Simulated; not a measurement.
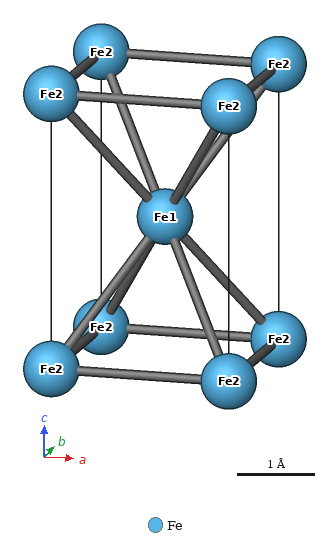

Fig. 1: The structure (ball-and-stick view of the cell of the calculation, seen slightly off an axis; atoms are numbered from 1 in the order of the input).

Fe: single-point calculation

The run: single-point calculation of Fe (2 atoms in the cell). Method and program: DFT, LDA, PAW with the program's default frozen-core files, scalar-relativistic, spin-polarised.

The structure derives from a Materials Project entry. It belongs to a series of runs on one base structure; here: moments start +-; exchange couplings and spin waves by the force theorem, PAW files. Figures and captions count atoms from 1; the log counts them from 0 in places.

Output
```
settings of this run that can trade accuracy for cost: output.eigenvalues: false. Do not mix this run's numbers with those of runs without the same settings; the input reference describes each key
Engine: dft, x86_64-unknown-linux-gnu
Pseudopotentials: kind: paw
Pseudopotential: Fe, paw, valence charge 16, recommended cutoff 420 eV (normal), Fe.paw
Functional definition: SPW92
  exchange = slater_x
  correlation = pw_c
Crystal: 2 atoms, lattice volume = 21.774 Å³
Basis set: ecut = 420 eV, 413 PW (Γ)
Bands: 22, of which v1, the nominal top of the filled ones, is band 16 counted from 1 (15 counted from 0)
Symmetry: 8 space group operations
Space group: Cmmm (ITA 65), of the structure as read, at distance tolerance 2.8e-5 Å
Magnetic group: BNS 65.490 (UNI 588), of the structure as read, at distance tolerance 2.8e-5 Å
k-points: 215 of 1152
Non-local potential: Fe, projectors of the file, l = 0: 3, l = 1: 2, l = 2: 3, l = 3: 1
PAW form: soft (Blöchl's): semilocal exchange-correlation on the pseudo side does not see the compensation charge
PAW frozen core: Fe, regenerated for the run's functional, and the local potential with it (the file was generated under x = pbe(κ = 0.804, μ = 0.2195149727645171), c = pbe(β = 0.06672455060314922))
PAW one-centre angular grid: Fe, 590 points (default); XC on 64 Gauss nodes
Initial density: superposition of atomic densities (chi_scale 0.1, normalization cell)
Starting moments: Σ|m| = 2.8 μB on 2 of 2 sites
Starting magnetic order: antiferromagnet; a translation exchanges its spin sublattices: spin-degenerate at every k-point
Initial wavefunctions: pseudopotential atomic-orbital guess
Functional: x = slater, c = lda
the translation (0.5, 0.5, 0.5) carries every atom to within crystal.symmetry.tolerance of an atom of its element with the starting moment reversed, but both spin channels are solved: the dense FFT box has an odd point count along it
SCF iter   1: F=—  HF=-8840.267363 eV  |F-HF|=—  |Δ(HF+E_count)|=         —  Δρ=6.43e-2 (↑6.43e-2 ↓6.43e-2)  dr2=1.94e0  dr2_m=7.29e-2  M=0.000 μB ∫|m|=2.455 μB  β_m=0.30  ethr=3.10e-3  ⟨swp⟩=4.2  Hψ=34291  notcnv=0
preconditioner: auto → none  [metal: Δε(μ)=0.001 eV  Ē_g=7.398 eV  σ=0.100 eV  W_gap=0.00  n_scr=6 (ndim 8)  ℏωp=31.8 eV  f_vac=0.000  D(μ)=2.87/eV (n_scr^D=36)  sad-step TF]
SCF iter   2: F=—  HF=-8839.932170 eV  |F-HF|=—  |Δ(HF+E_count)|=   3.35e-1  Δρ=2.59e-2 (↑2.59e-2 ↓2.59e-2)  dr2=2.94e-1  dr2_m=2.69e-2  M=-0.000 μB ∫|m|=2.536 μB  β_m=1.00  ethr=3.10e-3  ⟨swp⟩=2.8  Hψ=17868  notcnv=0
SCF iter   3: F=—  HF=-8839.847945 eV  |F-HF|=—  |Δ(HF+E_count)|=   8.42e-2  Δρ=6.97e-3 (↑6.96e-3 ↓6.97e-3)  dr2=1.37e-2  dr2_m=5.06e-3  M=0.000 μB ∫|m|=2.611 μB  β_m=1.00  ethr=9.19e-4  ⟨swp⟩=2.5  Hψ=14505  notcnv=0
SCF iter   4: F=—  HF=-8839.822034 eV  |F-HF|=—  |Δ(HF+E_count)|=   2.59e-2  Δρ=3.06e-3 (↑3.06e-3 ↓2.73e-3)  dr2=1.44e-3  dr2_m=9.69e-4  M=-0.001 μB ∫|m|=2.646 μB  β_m=1.00  ethr=4.27e-5  ⟨swp⟩=2.0  Hψ=20446  notcnv=0
SCF iter   5: F=—  HF=-8839.830071 eV  |F-HF|=—  |Δ(HF+E_count)|=   8.04e-3  Δρ=3.80e-3 (↑2.11e-3 ↓3.80e-3)  dr2=4.85e-3  dr2_m=5.93e-4  M=0.007 μB ∫|m|=2.671 μB  β_m=0.30  ethr=4.52e-6  ⟨swp⟩=2.1  Hψ=13126  notcnv=0
Mixer restart at iter 5: flushing history
spin-set hold released at iteration 5 (site moments contracting): the magnetisation degrees of freedom join the quasi-Newton model from the next iteration; the mixer history was flushed
SCF iter   6: F=—  HF=-8839.842029 eV  |F-HF|=—  |Δ(HF+E_count)|=   1.20e-2  Δρ=1.48e-2 (↑1.48e-2 ↓1.16e-2)  dr2=1.66e-1  dr2_m=2.00e-3  M=-0.049 μB ∫|m|=2.682 μB  β_m=0.17  ethr=4.52e-6  ⟨swp⟩=2.1  Hψ=16788  notcnv=0  recentre
SCF iter   7: F=—  HF=-8839.836026 eV  |F-HF|=—  |Δ(HF+E_count)|=   6.00e-3  Δρ=8.98e-3 (↑5.81e-3 ↓8.98e-3)  dr2=5.03e-2  dr2_m=1.15e-3  M=0.027 μB ∫|m|=2.681 μB  β_m=0.03  ethr=4.52e-6  ⟨swp⟩=2.2  Hψ=19041  notcnv=0
SCF iter   8: F=—  HF=-8839.836641 eV  |F-HF|=—  |Δ(HF+E_count)|=   6.15e-4  Δρ=2.45e-3 (↑2.40e-3 ↓2.45e-3)  dr2=4.30e-4  dr2_m=9.72e-4  M=0.000 μB ∫|m|=2.691 μB  β_m=0.09  ethr=4.52e-6  ⟨swp⟩=1.8  Hψ=12619  notcnv=0
SCF iter   9: F=—  HF=-8839.839245 eV  |F-HF|=—  |Δ(HF+E_count)|=   2.60e-3  Δρ=2.46e-3 (↑2.46e-3 ↓2.44e-3)  dr2=2.48e-5  dr2_m=1.17e-3  M=-0.000 μB ∫|m|=2.700 μB  β_m=0.23  ethr=1.34e-6  ⟨swp⟩=2.3  Hψ=14322  notcnv=0
SCF iter  10: F=—  HF=-8839.842795 eV  |F-HF|=—  |Δ(HF+E_count)|=   3.55e-3  Δρ=3.01e-3 (↑2.91e-3 ↓3.01e-3)  dr2=1.31e-5  dr2_m=1.74e-3  M=0.000 μB ∫|m|=2.737 μB  β_m=0.65  ethr=7.73e-8  ⟨swp⟩=2.2  Hψ=17375  notcnv=0
SCF iter  11: F=—  HF=-8839.843770 eV  |F-HF|=—  |Δ(HF+E_count)|=   9.75e-4  Δρ=2.61e-3 (↑2.61e-3 ↓2.46e-3)  dr2=1.67e-3  dr2_m=6.65e-4  M=-0.000 μB ∫|m|=2.776 μB  β_m=0.68  ethr=4.10e-8  ⟨swp⟩=3.0  Hψ=20700  notcnv=0
SCF iter  12: F=—  HF=-8839.843750 eV  |F-HF|=—  |Δ(HF+E_count)|=   2.04e-5  Δρ=5.67e-4 (↑5.67e-4 ↓5.60e-4)  dr2=1.30e-5  dr2_m=5.81e-5  M=0.000 μB ∫|m|=2.830 μB  β_m=0.84  ethr=4.10e-8  ⟨swp⟩=3.0  Hψ=20497  notcnv=0
SCF iter  13: F=—  HF=-8839.843772 eV  |F-HF|=—  |Δ(HF+E_count)|=   2.29e-5  Δρ=1.28e-4 (↑1.27e-4 ↓1.28e-4)  dr2=4.12e-7  dr2_m=2.97e-6  M=0.000 μB ∫|m|=2.843 μB  β_m=0.92  ethr=4.08e-8  ⟨swp⟩=2.0  Hψ=15090  notcnv=0
SCF iter  14: F=—  HF=-8839.843775 eV  |F-HF|=—  |Δ(HF+E_count)|=   2.60e-6  Δρ=5.28e-5 (↑5.28e-5 ↓4.41e-5)  dr2=5.72e-7  dr2_m=1.19e-7  M=0.000 μB ∫|m|=2.843 μB  β_m=0.80  ethr=1.29e-9  ⟨swp⟩=2.1  Hψ=16637  notcnv=0
iter 15 did not close the SCF: its close was put off for a magnetic moment that had not settled (scf_convergence_deferred on its scf_iter line)
SCF iter  15: F=-8839.843775 eV  HF=-8839.843775 eV  |F-HF|=8.05e-8  |Δ(HF+E_count)|=   1.37e-7  Δρ=1.52e-5 (↑1.52e-5 ↓1.37e-5)  dr2=9.12e-8  dr2_m=1.69e-8  M=0.000 μB ∫|m|=2.843 μB  β_m=0.89  ethr=3.13e-10  ⟨swp⟩=1.3  Hψ=24748  notcnv=0
SCF iter  16: F=—  HF=-8839.843776 eV  |F-HF|=—  |Δ(HF+E_count)|=   1.02e-6  Δρ=1.66e-4 (↑1.64e-4 ↓1.66e-4)  dr2=2.59e-5  dr2_m=2.00e-7  M=0.001 μB ∫|m|=2.843 μB  β_m=0.47  ethr=2.85e-10  ⟨swp⟩=2.0  Hψ=16934  notcnv=0  recentre
SCF iter  17: F=-8839.843775 eV  HF=-8839.843775 eV  |F-HF|=2.28e-9  |Δ(HF+E_count)|=   1.02e-6  Δρ=4.05e-6 (↑3.91e-6 ↓4.05e-6)  dr2=2.99e-9  dr2_m=2.42e-9  M=0.000 μB ∫|m|=2.843 μB  ethr=2.85e-10  ⟨swp⟩=1.0  Hψ=27578  notcnv=0
SCF 1 converged in 17 iterations: F = -8839.843775 eV  dr2 = 2.99e-9
  greatest PAW one-centre occupation: 1.001 electrons in one spin orbital (limit 2), on the Fe atom at site 0 (counted from 0), in its partial waves of l = 1
```

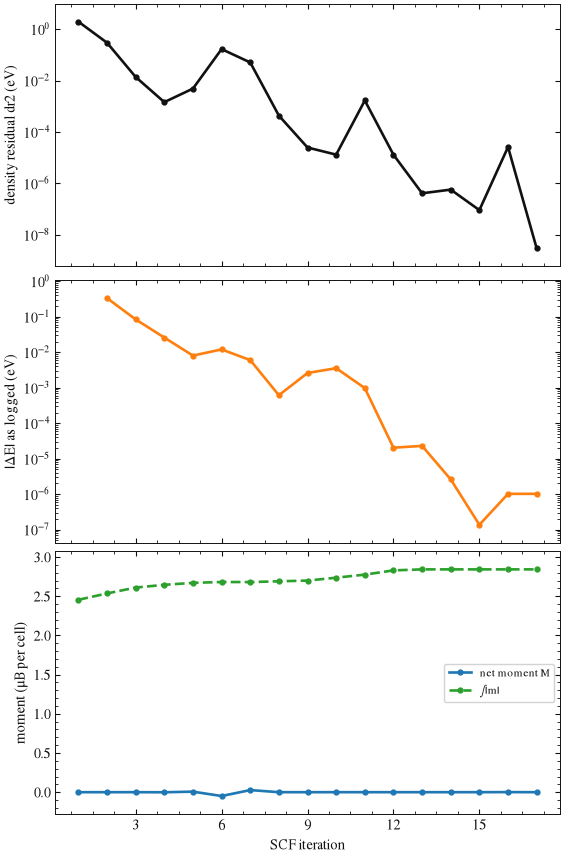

Fig. 2: Convergence of the self-consistent field: density residual dr2, size of the energy change and magnetic moment against the SCF iteration. The residual falls unevenly and jumps up by a factor of two or more 4 times on the way down. The net moment stays at 0.0 μB per cell.

```
NSCF: frozen V_eff on 215 k-points
Exchange couplings: 0 of 2 parts done
Exchange couplings: 1 of 2 parts done
Exchange couplings: 0 of 15 parts done
Exchange couplings: 1 of 15 parts done
Exchange couplings: 2 of 15 parts done
Exchange couplings: 3 of 15 parts done
Exchange couplings: 4 of 15 parts done
Exchange couplings: 5 of 15 parts done
Exchange couplings: 6 of 15 parts done
Exchange couplings: 7 of 15 parts done
Exchange couplings: 8 of 15 parts done
Exchange couplings: 9 of 15 parts done
Exchange couplings: 10 of 15 parts done
Exchange couplings: 11 of 15 parts done
Exchange couplings: 12 of 15 parts done
Exchange couplings: 13 of 15 parts done
Exchange couplings: 14 of 15 parts done
SCF converged after 17 iterations
Magnetization: 0.0001 μB (16.0000 up, 16.0000 down)
Absolute magnetization: 2.8430 μB (∫|ρ↑−ρ↓|, with the PAW one-centre terms)
Spin contamination: 0.9296 ħ² per cell (⟨S²⟩ above its minimum at these occupations)
Per-site moments (μB) at R_I (Å): [(1.3695970008896199, 0.9994208313028974), (-1.369534495436621, 0.9994208313028974)]
Free energy (F): -8839.843775 eV
Harris-Foulkes:  -8839.843775 eV  (|F-HF|=2.28e-9)
Internal energy: -8839.754379 eV  (E = F + TS)
E sigma→0 (E₀):  -8839.799077 eV
Entropy (-TS):   -0.089396 eV (-44.698 meV/atom)
Fermi energy:    19.242380 eV
--- Per-component energies (eV) ---
  E_band       = -403.845722
  E_kinetic    = 705.485145
  E_local      = -4025.696703  (includes V_loc(G=0)·N_el)
  E_nonlocal   = 439.105678
  E_hartree    = 1687.261680
  E_xc         = -235.802841
  E_vxc        = -305.192813  (∫ρ·V_xc dr)
  E_paw        = -2607.705772  (= ΣΔE_a)
  E_vpaw       = -592.072824  (= ΣTr[D̂ρ^β])
  E_aug_tail   = 0.001579  (compensation charges beyond the density's cutoff)
  E_ewald      = -4803.206215
  E_core_change = 0.803071  (= ΣΔE_core)
  E_smearing   = -0.089396  (= −TS)
  E_closure    = 0.000000  (closes the sum)
  Σ components = -8839.843775   (vs F -8839.843775, Δ=0.00e0)
--- Band table (eV; the first three rows and the last of 430) ---
  k-point 0 ↑: bands = ["-67.9120", "-66.3957", "-34.3552", "-34.1711", "-34.1609", "-32.8464", "-32.6708", "-32.6679", "10.4611", "14.3962", "15.1498", "17.2708", "17.5932", "17.6813", "18.6797", "18.8087", "20.3940", "20.4461", "20.6020", "20.8578", "28.8479", "35.6284"]
  k-point 1 ↑: bands = ["-67.9117", "-66.3960", "-34.3509", "-34.1707", "-34.1605", "-32.8521", "-32.6713", "-32.6684", "10.6520", "14.4096", "15.2069", "17.1961", "17.6571", "17.7390", "18.5706", "18.8104", "20.1987", "20.2889", "20.3317", "20.5913", "29.8270", "35.9322"]
  k-point 2 ↑: bands = ["-67.9111", "-66.3966", "-34.3404", "-34.1695", "-34.1595", "-32.8659", "-32.6726", "-32.6695", "11.2086", "14.3639", "15.3659", "16.9954", "17.8349", "17.8989", "18.1716", "18.8263", "19.0387", "20.0180", "20.0354", "20.5650", "32.0881", "36.8028"]
  k-point 214 ↓: bands = ["-67.8261", "-66.3098", "-34.4602", "-34.4587", "-34.2534", "-32.9902", "-32.9819", "-32.8091", "14.8421", "15.9184", "16.1798", "16.2614", "17.1748", "17.2611", "18.2356", "19.4468", "19.9703", "21.1229", "27.9133", "27.9785", "28.2635", "28.3074"]
settings of this run that can trade accuracy for cost: output.eigenvalues: false. Do not mix this run's numbers with those of runs without the same settings; the input reference describes each key
```

File rho_z.tsv
```
# z_ang	rho[e/angstrom^3]	rho_spin[e/angstrom^3]
# format = dft-planar-average/11
# lattice	1.700075369	-1.726235659	0.000000000
# lattice	1.700075369	1.726235659	0.000000000
# lattice	0.000000000	0.000000000	3.709703248
# sites	2
# site	26	1.700075369	0.000000000	1.854851624
# site	26	0.000000000	0.000000000	0.000000000
0.000000	3.288218e0	-3.043812e-1
0.148388	2.898253e0	-2.680888e-1
0.296776	2.031563e0	-1.858437e-1
0.445164	1.209348e0	-1.062740e-1
0.593553	6.839649e-1	-5.286231e-2
0.741941	4.388918e-1	-2.255531e-2
0.890329	3.708604e-1	-4.033254e-3
1.038717	3.901054e-1	1.254269e-2
1.187105	5.320832e-1	3.547989e-2
1.335493	9.068256e-1	7.613081e-2
1.483881	1.590626e0	1.434113e-1
1.632269	2.489110e0	2.295030e-1
1.780658	3.184826e0	2.948359e-1
1.929046	3.184826e0	2.948359e-1
2.077434	2.489110e0	2.295030e-1
2.225822	1.590626e0	1.434113e-1
2.374210	9.068256e-1	7.613081e-2
2.522598	5.320832e-1	3.547989e-2
2.670986	3.901054e-1	1.254269e-2
2.819374	3.708604e-1	-4.033254e-3
2.967763	4.388918e-1	-2.255531e-2
3.116151	6.839649e-1	-5.286231e-2
3.264539	1.209348e0	-1.062740e-1
3.412927	2.031563e0	-1.858437e-1
3.561315	2.898253e0	-2.680888e-1
```

File v_z.tsv
```
# z_ang	v_es[eV]	v_tot_up[eV]	v_tot_dn[eV]
# format = dft-planar-average/11
# xc	lda
# density_cutoff_ev	1680
# datasets	Fe=:simpson_from_first_knot:soft:shift=-2091163
# lattice	1.700075369	-1.726235659	0.000000000
# lattice	1.700075369	1.726235659	0.000000000
# lattice	0.000000000	0.000000000	3.709703248
# sites	2
# site	26	1.700075369	0.000000000	1.854851624
# site	26	0.000000000	0.000000000	0.000000000
0.000000	1.731764e0	-1.329107e1	-1.365304e1
0.148388	2.458857e0	-1.233010e1	-1.269765e1
0.296776	4.574261e0	-9.590100e0	-9.966156e0
0.445164	7.799705e0	-5.535817e0	-5.900403e0
0.593553	1.156189e1	-9.527557e-1	-1.260031e0
0.741941	1.492329e1	3.023199e0	2.828488e0
0.890329	1.676122e1	5.108527e0	5.067277e0
1.038717	1.611082e1	4.266149e0	4.387550e0
1.187105	1.335781e1	9.301463e-1	1.187675e0
1.335493	9.666696e0	-3.587344e0	-3.244522e0
1.483881	6.074513e0	-8.062153e0	-7.687546e0
1.632269	3.355042e0	-1.153290e1	-1.116030e1
1.780658	1.913928e0	-1.341263e1	-1.304912e1
1.929046	1.913928e0	-1.341263e1	-1.304912e1
2.077434	3.355042e0	-1.153290e1	-1.116030e1
2.225822	6.074513e0	-8.062153e0	-7.687546e0
2.374210	9.666696e0	-3.587344e0	-3.244522e0
2.522598	1.335781e1	9.301463e-1	1.187675e0
2.670986	1.611082e1	4.266149e0	4.387550e0
2.819374	1.676122e1	5.108527e0	5.067277e0
2.967763	1.492329e1	3.023199e0	2.828488e0
3.116151	1.156189e1	-9.527557e-1	-1.260031e0
3.264539	7.799705e0	-5.535817e0	-5.900403e0
3.412927	4.574261e0	-9.590100e0	-9.966156e0
3.561315	2.458857e0	-1.233010e1	-1.269765e1
```

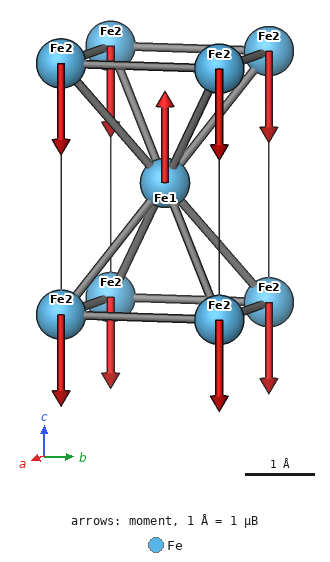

Fig. 3: Magnetic moments of the sites as red arrows (ball-and-stick view of the cell of the calculation, seen slightly off an axis; atoms are numbered from 1 in the order of the input); small moments hardly show. The run is collinear, so the axis drawn is arbitrary. Site moments: Fe1 (1.37 μB); Fe2 (−1.37 μB). They are counted near the atoms and needn't add up to the moment of the cell.

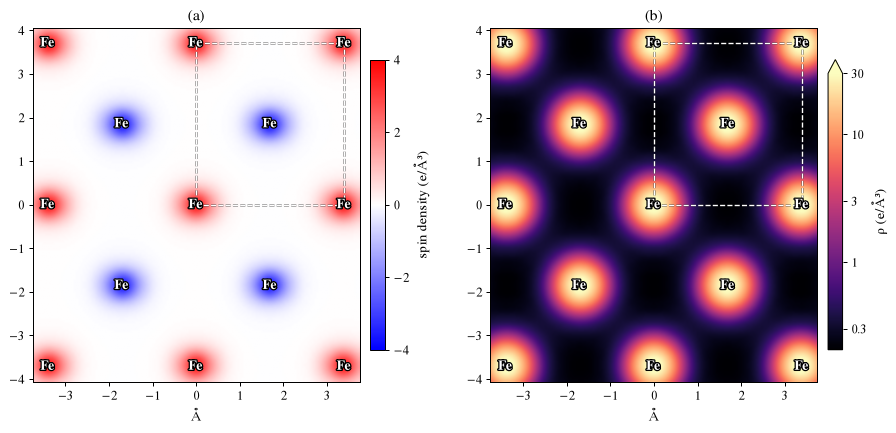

Fig. 4: (a) spin density; (b) valence charge density (pseudo) on the (010) plane of the conventional cell of the magnetic structure. Atoms in the plane: Fe. Fe–Fe (2.52 Å): ρ at the midpoint is about 0.34 e/Å³. Away from the nuclei the density in this plane falls to 0.21 e/Å³ at its lowest. The cell of the calculation (2 atoms) carries 0.0 μB net. The fields are those of the smooth PAW valence density.

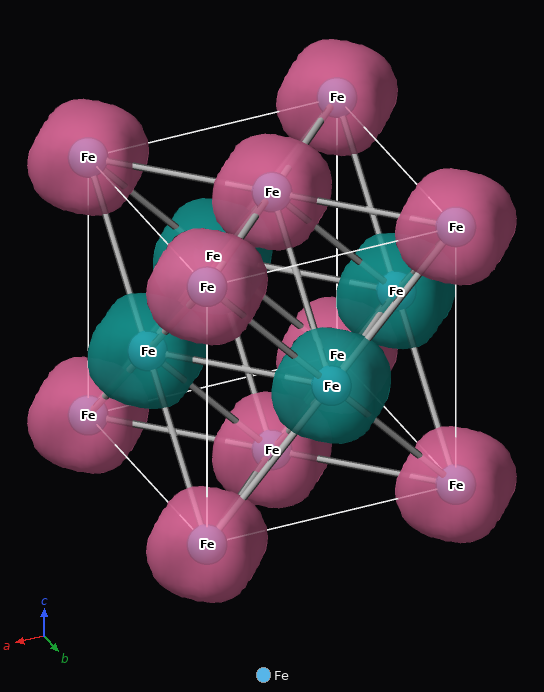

Fig. 5: Isosurfaces of the spin density at +0.2 (teal) and −0.2 e/Å³ (pink), seen at an oblique angle. Sticks mark near contacts. The outline is the cell set on symmetry axes of the magnetic structure. The cell of the calculation (2 atoms) carries 0.0 μB net.

This output came from the following input.

The input
```yaml
crystal:
  lattice:
    - [1.7000753688, -1.7262356591, 0.0]
    - [1.7000753688, 1.7262356591, 0.0]
    - [0.0, 0.0, 3.7097032485]
  atoms:
    - { symbol: Fe, position: [0.5, 0.5, 0.5], spin: 1.4 }
    - { symbol: Fe, position: [0.0, 0.0, 0.0], spin: -1.4 }
magnetization:
  spin_polarized: true
kpoints:
  mp_grid: { grid: [12, 12, 8] }
scf:
  occupations: { method: fermi_dirac, width: 0.1 }
  lower_state_search: "off"
hamiltonian:
  xc: lda
  pseudopotentials: { kind: paw }
output:
  eigenvalues: false
  eigenstates:
    nscf_kmesh: { grid: [12, 12, 8] }
    top_band: c20
    exchange_couplings: { magnetic: [{ species: Fe }] }
  write_density: true
  write_potential: true
  elf: true
  volumetric_format: npy
```

Launch command:
```bash
dft run input.yaml --threads 2 --pin off --max-ram 6144MiB --backend cpu --events-out ev --progress --plain --runs-dir out
```

Summary

| quantity | value |
| --- | --- |
| outcome | converged |
| space group (tolerance 0.01 Å) | Fmmm (69) |
| electrons treated | 32 |
| free energy | −8839.8438 eV |
| Fermi energy | 19.242 eV |
| net moment of the cell | 0.00 μB |
| integrated absolute moment | 2.84 μB |
| hardware | 2 threads of Intel Xeon (Granite Rapids), 16 GiB of memory available, shared host |
| wall time | 4.3 min (CPU time 8.5 min) |
| peak memory | 0.84 GiB |
